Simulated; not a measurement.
# RuGe (singlet): PBE, BLYP, r2SCAN, B97M-V, PBE0, B3LYP, wB97M-V, B2PLYP over vertical spin and charge gaps, def2-QZVPP

Aim: run RuGe (singlet) with these functionals over vertical spin and charge gaps, and hold them against the top wave-function level at the same points.

Program: an electronic-structure code, Gaussian basis. Level of theory: def2-QZVPP, all electrons in the functionals, frozen cores in the correlation of double hybrids and RPA. These are calculated values, not measurements.

The runs, in order: PBE, BLYP, r2SCAN, B97M-V, PBE0, B3LYP, wB97M-V, B2PLYP, at charge 0, singlet; charge 0, triplet; charge 1, doublet.

6 further runs of the same task are left out: 6 set aside as unsound or not needed.

**1. The system**

The geometry is a PBE0/def2-TZVP stationary point (not a proven minimum). No spin-orbit coupling is included. Elements past krypton take def2 core potentials. The filled d shell of Ge may be among the frozen orbitals whatever the setting's name suggests.

2 atoms, charge 0, spin multiplicity 1.

Atoms are counted from 1 here; the program's logs count them from 0.

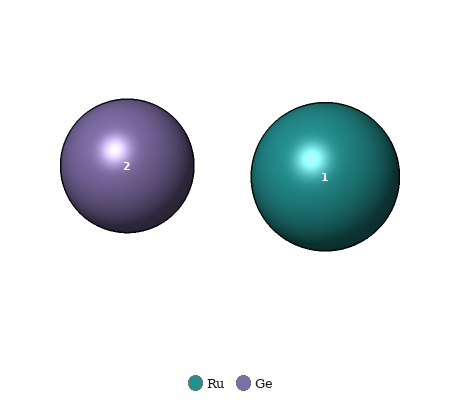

The geometry (ruthenium teal, germanium purple); atoms are numbered from 1 in the order of the file.

No dispersion term is added; B97M-V, wB97M-V hold VV10 nonlocal correlation. B3LYP takes the VWN-RPA correlation.

The geometry shown and the zero of energy belong to the point charge 0, singlet. The yardstick, RCCSD(T), and other wave-function levels (R restricted, U unrestricted, valence and pair active spaces) come from earlier runs.

**2. PBE, charge 0, singlet**

The input, in.yaml:

```yaml
crystal:
  periodic: [false, false, false]
  atoms:
    - {symbol: Ru, position_ang: [0.000000, 0.000000, 0.000000]}
    - {symbol: Ge, position_ang: [0.000000, 0.000000, 2.129800]}
basis:
  gaussian: {orbitals: "def2-QZVPP.json"}
magnetization: {spin_polarized: true, initial_magnetization: 0}
hamiltonian: {xc: {name: PBE}}
output: {orbitals: {seedname: orbitals}}
```

Started as:

```console
$ dft run in.yaml --threads 2 --pin off --events-out ev --progress --plain --max-ram 23808MiB --backend cuda --devices 0, --max-vram 18GiB
```

Standard output:

```text
Functional definition: PBE
  name "PBE"
  cite "Perdew, Burke & Ernzerhof, Phys. Rev. Lett. 77, 3865 (1996) doi:10.1103/PhysRevLett.77.3865"
  parent pbe
  parameter kappa = 0.804
  parameter beta = 0.06672455060314922
  exchange = pbe_x(kappa = kappa, mu = beta*pi^2/3)
  correlation = pbe_c(beta = beta)
892 factors; their error is unknown
mean field evaluation 1: about -59061.4341 eV, gradient 8.7e1 eV
mean field evaluation 2: about -58682.8406 eV, gradient 2.0e2 eV
mean field evaluation 4: about -59006.8399 eV, gradient 1.1e2 eV
mean field evaluation 8: about -59090.3101 eV, gradient 1.8e1 eV
mean field evaluation 16: about -59091.9742 eV, gradient 1.9e-3 eV
mean field evaluation 32: about -59061.4341 eV, gradient 8.7e1 eV
mean field evaluation 64: about -59091.0766 eV, gradient 2.5e-1 eV
mean field evaluation 96: about -59092.2728 eV, gradient 6.7e-1 eV
mean field evaluation 128: about -59092.5656 eV, gradient 6.9e-3 eV
mean field evaluation 160: about -59090.1136 eV, gradient 1.1e1 eV
mean field evaluation 192: about -59089.3707 eV, gradient 4.2e0 eV
mean field evaluation 224: about -59092.3725 eV, gradient 2.0e-1 eV
mean field -59092.56560773 eV, -2171.6117317045 hartree, gradient 9.1e-6 eV, S^2 0.957695; 12 other end points of the search recorded, 0 dependent functions left out
reference -59092.56564358 eV, -2171.6117330219 hartree; 24, 24 occupied and 153, 153 virtual orbitals, 892 factors
Total energy: -59092.56564358 eV, -2171.6117330219 hartree
```

Wall time 16 s (1 × H100 (card shared with other runs) with 2 threads of AMD EPYC 7R13, shared host); peak host memory 0.88 GiB.

From the report: ⟨S²⟩ of the determinant 0.958 (pure singlet: 0.00). The determinant of PBE (⟨S²⟩ 0.96) is far from a pure spin state, so its energy mixes those of several spin states; that is harmless only where they are near-degenerate.

**3. PBE, charge 0, triplet**

in.yaml: that of step 2 with these lines changed.

```diff
@@ -7,3 +7,3 @@
   gaussian: {orbitals: "def2-QZVPP.json"}
-magnetization: {spin_polarized: true, initial_magnetization: 0}
+magnetization: {spin_polarized: true, initial_magnetization: 2}
 hamiltonian: {xc: {name: PBE}}
```

Same command.

Standard output, shortened:

```text
Functional definition: PBE
  name "PBE"
  cite "Perdew, Burke & Ernzerhof, Phys. Rev. Lett. 77, 3865 (1996) doi:10.1103/PhysRevLett.77.3865"
  parent pbe
[...]
892 factors; their error is unknown
[...]
mean field -59092.83164953 eV, -2171.6215085604 hartree, gradient 2.6e-6 eV, S^2 2.059274; 11 other end points of the search recorded, 0 dependent functions left out
reference -59092.83168842 eV, -2171.6215099895 hartree; 25, 23 occupied and 152, 154 virtual orbitals, 892 factors
Total energy: -59092.83168842 eV, -2171.6215099895 hartree
```

It took 4.4 s on 1 × H100 (card shared with other runs) with 2 threads of AMD EPYC 7R13, shared host; peak host memory 0.85 GiB.

From the report: ⟨S²⟩ of the determinant 2.059 (pure triplet: 2.00).

From charge 0, singlet: -6.1 kcal/mol.

**4. PBE, charge 1, doublet**

in.yaml: that of step 3 with these lines changed.

```diff
@@ -7,3 +7,4 @@
   gaussian: {orbitals: "def2-QZVPP.json"}
-magnetization: {spin_polarized: true, initial_magnetization: 2}
+total_charge: 1
+magnetization: {spin_polarized: true, initial_magnetization: 1}
 hamiltonian: {xc: {name: PBE}}
```

Same command.

Standard output, shortened:

```text
Functional definition: PBE
  name "PBE"
  cite "Perdew, Burke & Ernzerhof, Phys. Rev. Lett. 77, 3865 (1996) doi:10.1103/PhysRevLett.77.3865"
  parent pbe
[...]
892 factors; their error is unknown
[...]
mean field -59085.50506799 eV, -2171.3522616547 hartree, gradient 5.8e-6 eV, S^2 0.997228; 9 other end points of the search recorded, 0 dependent functions left out
reference -59085.50510214 eV, -2171.3522629097 hartree; 24, 23 occupied and 153, 154 virtual orbitals, 892 factors
Total energy: -59085.50510214 eV, -2171.3522629097 hartree
```

It took 4.8 s on 1 × H100 (card shared with other runs) with 2 threads of AMD EPYC 7R13, shared host; peak host memory 0.88 GiB.

From the report: ⟨S²⟩ of the determinant 0.997 (pure doublet: 0.75).

From charge 0, singlet: +162.8 kcal/mol.

**5. BLYP, charge 0, singlet**

The input, in.yaml:

```yaml
crystal:
  periodic: [false, false, false]
  atoms:
    - {symbol: Ru, position_ang: [0.000000, 0.000000, 0.000000]}
    - {symbol: Ge, position_ang: [0.000000, 0.000000, 2.129800]}
basis:
  gaussian: {orbitals: "def2-QZVPP.json"}
magnetization: {spin_polarized: true, initial_magnetization: 0}
hamiltonian: {xc: {name: BLYP}}
```

Same command.

Standard output, shortened:

```text
Functional definition: BLYP
  name "BLYP"
  cite "Becke, Phys. Rev. A 38, 3098 (1988) doi:10.1103/PhysRevA.38.3098"
  cite "Lee, Yang & Parr, Phys. Rev. B 37, 785 (1988) doi:10.1103/PhysRevB.37.785"
[...]
892 factors; their error is unknown
[...]
mean field -59101.65393423 eV, -2171.9457215432 hartree, gradient 1.3e-5 eV, S^2 0.965286; 13 other end points of the search recorded, 0 dependent functions left out
reference -59101.65417630 eV, -2171.9457304389 hartree; 24, 24 occupied and 153, 153 virtual orbitals, 892 factors
Total energy: -59101.65417630 eV, -2171.9457304389 hartree
```

It took 21 s on 1 × H100 (card shared with other runs) with 2 threads of AMD EPYC 7R13, shared host; peak host memory 0.89 GiB.

From the report: ⟨S²⟩ of the determinant 0.965 (pure singlet: 0.00). The determinant of BLYP (⟨S²⟩ 0.97) is far from a pure spin state, so its energy mixes those of several spin states; that is harmless only where they are near-degenerate.

**6. BLYP, charge 0, triplet**

in.yaml: that of step 5 with these lines changed.

```diff
@@ -7,3 +7,3 @@
   gaussian: {orbitals: "def2-QZVPP.json"}
-magnetization: {spin_polarized: true, initial_magnetization: 0}
+magnetization: {spin_polarized: true, initial_magnetization: 2}
 hamiltonian: {xc: {name: BLYP}}
```

The command is unchanged.

Standard output, shortened:

```text
Functional definition: BLYP
  name "BLYP"
  cite "Becke, Phys. Rev. A 38, 3098 (1988) doi:10.1103/PhysRevA.38.3098"
  cite "Lee, Yang & Parr, Phys. Rev. B 37, 785 (1988) doi:10.1103/PhysRevB.37.785"
[...]
892 factors; their error is unknown
[...]
mean field -59101.90424746 eV, -2171.9549203848 hartree, gradient 4.6e-6 eV, S^2 2.044809; 10 other end points of the search recorded, 0 dependent functions left out
reference -59101.90449078 eV, -2171.9549293263 hartree; 25, 23 occupied and 152, 154 virtual orbitals, 892 factors
Total energy: -59101.90449078 eV, -2171.9549293263 hartree
```

Run time: 7 s. Hardware: 1 × H100 (card shared with other runs) with 2 threads of AMD EPYC 7R13, shared host; peak host memory 0.86 GiB.

From the report: ⟨S²⟩ of the determinant 2.045 (pure triplet: 2.00).

From charge 0, singlet: -5.8 kcal/mol.

**7. BLYP, charge 1, doublet**

in.yaml: that of step 6 with these lines changed.

```diff
@@ -7,3 +7,4 @@
   gaussian: {orbitals: "def2-QZVPP.json"}
-magnetization: {spin_polarized: true, initial_magnetization: 2}
+total_charge: 1
+magnetization: {spin_polarized: true, initial_magnetization: 1}
 hamiltonian: {xc: {name: BLYP}}
```

The command is unchanged.

Standard output, shortened:

```text
Functional definition: BLYP
  name "BLYP"
  cite "Becke, Phys. Rev. A 38, 3098 (1988) doi:10.1103/PhysRevA.38.3098"
  cite "Lee, Yang & Parr, Phys. Rev. B 37, 785 (1988) doi:10.1103/PhysRevB.37.785"
[...]
892 factors; their error is unknown
[...]
mean field -59094.69077323 eV, -2171.6898300962 hartree, gradient 2.5e-6 eV, S^2 0.927775; 15 other end points of the search recorded, 0 dependent functions left out
reference -59094.69102673 eV, -2171.6898394121 hartree; 24, 23 occupied and 153, 154 virtual orbitals, 892 factors
Total energy: -59094.69102673 eV, -2171.6898394121 hartree
```

Run time: 6.5 s. Hardware: 1 × H100 (card shared with other runs) with 2 threads of AMD EPYC 7R13, shared host; peak host memory 0.88 GiB.

From the report: ⟨S²⟩ of the determinant 0.928 (pure doublet: 0.75).

From charge 0, singlet: +160.6 kcal/mol.

**8. r2SCAN, charge 0, singlet**

The input, in.yaml:

```yaml
crystal:
  periodic: [false, false, false]
  atoms:
    - {symbol: Ru, position_ang: [0.000000, 0.000000, 0.000000]}
    - {symbol: Ge, position_ang: [0.000000, 0.000000, 2.129800]}
basis:
  gaussian: {orbitals: "def2-QZVPP.json"}
magnetization: {spin_polarized: true, initial_magnetization: 0}
hamiltonian: {xc: {name: r2SCAN}}
```

Launched as before.

Standard output, shortened:

```text
Functional definition: r2SCAN
  name "r2SCAN"
  cite "Furness, Kaplan, Ning, Perdew & Sun, J. Phys. Chem. Lett. 11, 8208 (2020) doi:10.1021/acs.jpclett.0c02405"
  cite "Furness, Kaplan, Ning, Perdew & Sun, J. Phys. Chem. Lett. 11, 9248 (2020) doi:10.1021/acs.jpclett.0c03077"
  parent r2scan
[...]
892 factors; their error is unknown
[...]
mean field -59100.67267202 eV, -2171.9096608222 hartree, gradient 3.7e-6 eV, S^2 0.988606; 16 other end points of the search recorded, 0 dependent functions left out
reference -59100.67269258 eV, -2171.9096615775 hartree; 24, 24 occupied and 153, 153 virtual orbitals, 892 factors
Total energy: -59100.67269258 eV, -2171.9096615775 hartree
```

Run time: 20 s. Hardware: 1 × H100 (card shared with other runs) with 2 threads of AMD EPYC 7R13, shared host; peak host memory 0.9 GiB.

From the report: ⟨S²⟩ of the determinant 0.989 (pure singlet: 0.00). The determinant of r2SCAN (⟨S²⟩ 0.99) is far from a pure spin state, so its energy mixes those of several spin states; that is harmless only where they are near-degenerate.

**9. r2SCAN, charge 0, triplet**

in.yaml: that of step 8 with these lines changed.

```diff
@@ -7,3 +7,3 @@
   gaussian: {orbitals: "def2-QZVPP.json"}
-magnetization: {spin_polarized: true, initial_magnetization: 0}
+magnetization: {spin_polarized: true, initial_magnetization: 2}
 hamiltonian: {xc: {name: r2SCAN}}
```

Launched as before.

Standard output, shortened:

```text
Functional definition: r2SCAN
  name "r2SCAN"
  cite "Furness, Kaplan, Ning, Perdew & Sun, J. Phys. Chem. Lett. 11, 8208 (2020) doi:10.1021/acs.jpclett.0c02405"
  cite "Furness, Kaplan, Ning, Perdew & Sun, J. Phys. Chem. Lett. 11, 9248 (2020) doi:10.1021/acs.jpclett.0c03077"
  parent r2scan
[...]
892 factors; their error is unknown
[...]
mean field -59101.07864207 eV, -2171.9245799460 hartree, gradient 1.3e-5 eV, S^2 2.188319; 12 other end points of the search recorded, 0 dependent functions left out
reference -59101.07866250 eV, -2171.9245806968 hartree; 25, 23 occupied and 152, 154 virtual orbitals, 892 factors
Total energy: -59101.07866250 eV, -2171.9245806968 hartree
```

It took 8.5 s on 1 × H100 (card shared with other runs) with 2 threads of AMD EPYC 7R13, shared host; peak host memory 0.88 GiB.

From the report: ⟨S²⟩ of the determinant 2.188 (pure triplet: 2.00).

From charge 0, singlet: -9.4 kcal/mol.

**10. r2SCAN, charge 1, doublet**

in.yaml: that of step 9 with these lines changed.

```diff
@@ -7,3 +7,4 @@
   gaussian: {orbitals: "def2-QZVPP.json"}
-magnetization: {spin_polarized: true, initial_magnetization: 2}
+total_charge: 1
+magnetization: {spin_polarized: true, initial_magnetization: 1}
 hamiltonian: {xc: {name: r2SCAN}}
```

The command is unchanged.

Standard output, shortened:

```text
Functional definition: r2SCAN
  name "r2SCAN"
  cite "Furness, Kaplan, Ning, Perdew & Sun, J. Phys. Chem. Lett. 11, 8208 (2020) doi:10.1021/acs.jpclett.0c02405"
  cite "Furness, Kaplan, Ning, Perdew & Sun, J. Phys. Chem. Lett. 11, 9248 (2020) doi:10.1021/acs.jpclett.0c03077"
  parent r2scan
[...]
892 factors; their error is unknown
[...]
mean field -59093.74439480 eV, -2171.6550513302 hartree, gradient 2.6e-5 eV, S^2 1.268326; 12 other end points of the search recorded, 0 dependent functions left out
reference -59093.74440963 eV, -2171.6550518752 hartree; 24, 23 occupied and 153, 154 virtual orbitals, 892 factors
Total energy: -59093.74440963 eV, -2171.6550518752 hartree
```

Wall time 7.5 s (1 × H100 (card shared with other runs) with 2 threads of AMD EPYC 7R13, shared host); peak host memory 0.86 GiB.

From the report: ⟨S²⟩ of the determinant 1.268 (pure doublet: 0.75). The determinant of r2SCAN (⟨S²⟩ 1.27) is far from a pure spin state, so its energy mixes those of several spin states; that is harmless only where they are near-degenerate.

From charge 0, singlet: +159.8 kcal/mol.

**11. B97M-V, charge 0, singlet**

The input, in.yaml:

```yaml
crystal:
  periodic: [false, false, false]
  atoms:
    - {symbol: Ru, position_ang: [0.000000, 0.000000, 0.000000]}
    - {symbol: Ge, position_ang: [0.000000, 0.000000, 2.129800]}
basis:
  gaussian: {orbitals: "def2-QZVPP.json"}
magnetization: {spin_polarized: true, initial_magnetization: 0}
hamiltonian: {xc: {name: B97M-V}}
```

Launched as before.

Standard output, shortened:

```text
Functional definition: B97M-V
  name "B97M-V"
  cite "Mardirossian & Head-Gordon, J. Chem. Phys. 142, 074111 (2015) doi:10.1063/1.4907719"
  cite "Becke, J. Chem. Phys. 107, 8554 (1997) doi:10.1063/1.475007"
  cite "Vydrov & Van Voorhis, J. Chem. Phys. 133, 244103 (2010) doi:10.1063/1.3521275"
  # Of w^i u^j: cxij and so on, Table III.
[...]
  gx(w, u) = cx00 + cx01*u + cx02*u^2 + (cx10 + cx11*u)*w
  gss(w, u) = css00 + css02*u^2 + css10*w + (css32*w^3 + css42*w^4)*u^2
  gos(w, u) = cos00 + cos01*u + cos03*u^3 + cos10*w + cos32*w^3*u^2
[...]
      + integral(e_c_pw_mod_opposite_spin*gos(b97_w_opposite, b97_u_opposite)) + vv10(b, c)
892 factors; their error is unknown
[...]
mean field -59088.72568681 eV, -2171.4706172135 hartree, gradient 1.8e-6 eV, S^2 1.209673; 21 other end points of the search recorded, 0 dependent functions left out
reference -59088.72574355 eV, -2171.4706192986 hartree; 24, 24 occupied and 153, 153 virtual orbitals, 892 factors
Total energy: -59088.72574355 eV, -2171.4706192986 hartree
```

It took 64 s on 1 × H100 (card shared with other runs) with 2 threads of AMD EPYC 7R13, shared host; peak host memory 0.99 GiB.

From the report: ⟨S²⟩ of the determinant 1.210 (pure singlet: 0.00). The determinant of B97M-V (⟨S²⟩ 1.21) is far from a pure spin state, so its energy mixes those of several spin states; that is harmless only where they are near-degenerate.

**12. B97M-V, charge 0, triplet**

in.yaml: that of step 11 with these lines changed.

```diff
@@ -7,3 +7,3 @@
   gaussian: {orbitals: "def2-QZVPP.json"}
-magnetization: {spin_polarized: true, initial_magnetization: 0}
+magnetization: {spin_polarized: true, initial_magnetization: 2}
 hamiltonian: {xc: {name: B97M-V}}
```

Launched as before.

Standard output, shortened:

```text
Functional definition: B97M-V
  name "B97M-V"
  cite "Mardirossian & Head-Gordon, J. Chem. Phys. 142, 074111 (2015) doi:10.1063/1.4907719"
  cite "Becke, J. Chem. Phys. 107, 8554 (1997) doi:10.1063/1.475007"
  cite "Vydrov & Van Voorhis, J. Chem. Phys. 133, 244103 (2010) doi:10.1063/1.3521275"
  # Of w^i u^j: cxij and so on, Table III.
[...]
  gx(w, u) = cx00 + cx01*u + cx02*u^2 + (cx10 + cx11*u)*w
  gss(w, u) = css00 + css02*u^2 + css10*w + (css32*w^3 + css42*w^4)*u^2
  gos(w, u) = cos00 + cos01*u + cos03*u^3 + cos10*w + cos32*w^3*u^2
[...]
      + integral(e_c_pw_mod_opposite_spin*gos(b97_w_opposite, b97_u_opposite)) + vv10(b, c)
892 factors; their error is unknown
[...]
mean field -59089.22300655 eV, -2171.4888933768 hartree, gradient 2.0e-5 eV, S^2 2.172271; 14 other end points of the search recorded, 0 dependent functions left out
reference -59089.22306304 eV, -2171.4888954528 hartree; 25, 23 occupied and 152, 154 virtual orbitals, 892 factors
Total energy: -59089.22306304 eV, -2171.4888954528 hartree
```

Run time: 8 s. Hardware: 1 × H100 (card shared with other runs) with 2 threads of AMD EPYC 7R13, shared host; peak host memory 0.96 GiB.

From the report: ⟨S²⟩ of the determinant 2.172 (pure triplet: 2.00).

From charge 0, singlet: -11.5 kcal/mol.

**13. B97M-V, charge 1, doublet**

in.yaml: that of step 12 with these lines changed.

```diff
@@ -7,3 +7,4 @@
   gaussian: {orbitals: "def2-QZVPP.json"}
-magnetization: {spin_polarized: true, initial_magnetization: 2}
+total_charge: 1
+magnetization: {spin_polarized: true, initial_magnetization: 1}
 hamiltonian: {xc: {name: B97M-V}}
```

Launched as before.

Standard output, shortened:

```text
Functional definition: B97M-V
  name "B97M-V"
  cite "Mardirossian & Head-Gordon, J. Chem. Phys. 142, 074111 (2015) doi:10.1063/1.4907719"
  cite "Becke, J. Chem. Phys. 107, 8554 (1997) doi:10.1063/1.475007"
  cite "Vydrov & Van Voorhis, J. Chem. Phys. 133, 244103 (2010) doi:10.1063/1.3521275"
  # Of w^i u^j: cxij and so on, Table III.
[...]
  gx(w, u) = cx00 + cx01*u + cx02*u^2 + (cx10 + cx11*u)*w
  gss(w, u) = css00 + css02*u^2 + css10*w + (css32*w^3 + css42*w^4)*u^2
  gos(w, u) = cos00 + cos01*u + cos03*u^3 + cos10*w + cos32*w^3*u^2
[...]
      + integral(e_c_pw_mod_opposite_spin*gos(b97_w_opposite, b97_u_opposite)) + vv10(b, c)
892 factors; their error is unknown
[...]
mean field -59082.04536524 eV, -2171.2251199240 hartree, gradient 5.9e-6 eV, S^2 1.077182; 12 other end points of the search recorded, 0 dependent functions left out
reference -59082.04541359 eV, -2171.2251217005 hartree; 24, 23 occupied and 153, 154 virtual orbitals, 892 factors
Total energy: -59082.04541359 eV, -2171.2251217005 hartree
```

Wall time 18 s (1 × H100 (card shared with other runs) with 2 threads of AMD EPYC 7R13, shared host); peak host memory 0.97 GiB.

From the report: ⟨S²⟩ of the determinant 1.077 (pure doublet: 0.75).

From charge 0, singlet: +154.1 kcal/mol.

**14. PBE0, charge 0, singlet**

The input, in.yaml:

```yaml
crystal:
  periodic: [false, false, false]
  atoms:
    - {symbol: Ru, position_ang: [0.000000, 0.000000, 0.000000]}
    - {symbol: Ge, position_ang: [0.000000, 0.000000, 2.129800]}
basis:
  gaussian: {orbitals: "def2-QZVPP.json"}
magnetization: {spin_polarized: true, initial_magnetization: 0}
hamiltonian: {xc: {name: PBE0}}
output: {orbitals: {seedname: orbitals}}
```

Launched as before.

Standard output, shortened:

```text
Functional definition: PBE0
  name "PBE0"
  cite "Adamo & Barone, J. Chem. Phys. 110, 6158 (1999) doi:10.1063/1.478522"
  cite "Perdew, Burke & Ernzerhof, Phys. Rev. Lett. 77, 3865 (1996) doi:10.1103/PhysRevLett.77.3865"
  parent pbe
[...]
1021 factors; their error is unknown
[...]
mean field -59092.18992715 eV, -2171.5979256978 hartree, gradient 9.6e-6 eV, S^2 0.984269; 9 other end points of the search recorded, 0 dependent functions left out
reference -59092.18995435 eV, -2171.5979266976 hartree; 24, 24 occupied and 153, 153 virtual orbitals, 1021 factors
Total energy: -59092.18995435 eV, -2171.5979266976 hartree
```

Wall time 10 s (1 × H100 (card shared with other runs) with 2 threads of AMD EPYC 7R13, shared host); peak host memory 0.86 GiB.

From the report: ⟨S²⟩ of the determinant 0.984 (pure singlet: 0.00). The determinant of PBE0 (⟨S²⟩ 0.98) is far from a pure spin state, so its energy mixes those of several spin states; that is harmless only where they are near-degenerate.

**15. PBE0, charge 0, triplet**

in.yaml: that of step 14 with these lines changed.

```diff
@@ -7,3 +7,3 @@
   gaussian: {orbitals: "def2-QZVPP.json"}
-magnetization: {spin_polarized: true, initial_magnetization: 0}
+magnetization: {spin_polarized: true, initial_magnetization: 2}
 hamiltonian: {xc: {name: PBE0}}
```

Launched as before.

Standard output:

```text
Functional definition: PBE0
  name "PBE0"
  cite "Adamo & Barone, J. Chem. Phys. 110, 6158 (1999) doi:10.1063/1.478522"
  cite "Perdew, Burke & Ernzerhof, Phys. Rev. Lett. 77, 3865 (1996) doi:10.1103/PhysRevLett.77.3865"
  parent pbe
  parameter a = 0.25
  parameter kappa = 0.804
  parameter beta = 0.06672455060314922
  exchange = (1 - a)*pbe_x(kappa = kappa, mu = beta*pi^2/3) + a*exact_x
  correlation = pbe_c(beta = beta)
1021 factors; their error is unknown
mean field evaluation 1: about -59077.0784 eV, gradient 6.0e1 eV
mean field evaluation 2: about -58777.6973 eV, gradient 1.7e2 eV
mean field evaluation 4: about -59091.0612 eV, gradient 1.7e1 eV
mean field evaluation 8: about -59092.2684 eV, gradient 5.7e0 eV
mean field evaluation 16: about -59092.6160 eV, gradient 2.1e-2 eV
mean field evaluation 32: about -59092.6160 eV, gradient 7.0e-5 eV
mean field -59092.61598922 eV, -2171.6135831903 hartree, gradient 1.3e-5 eV, S^2 2.193495; 2 other end points of the search recorded, 0 dependent functions left out
reference -59092.61601870 eV, -2171.6135842737 hartree; 25, 23 occupied and 152, 154 virtual orbitals, 1021 factors
Total energy: -59092.61601870 eV, -2171.6135842737 hartree
```

Wall time 3.4 s (1 × H100 (card shared with other runs) with 2 threads of AMD EPYC 7R13, shared host); peak host memory 0.84 GiB.

From the report: ⟨S²⟩ of the determinant 2.193 (pure triplet: 2.00).

From charge 0, singlet: -9.8 kcal/mol.

(Continued in part 2 of 2.)
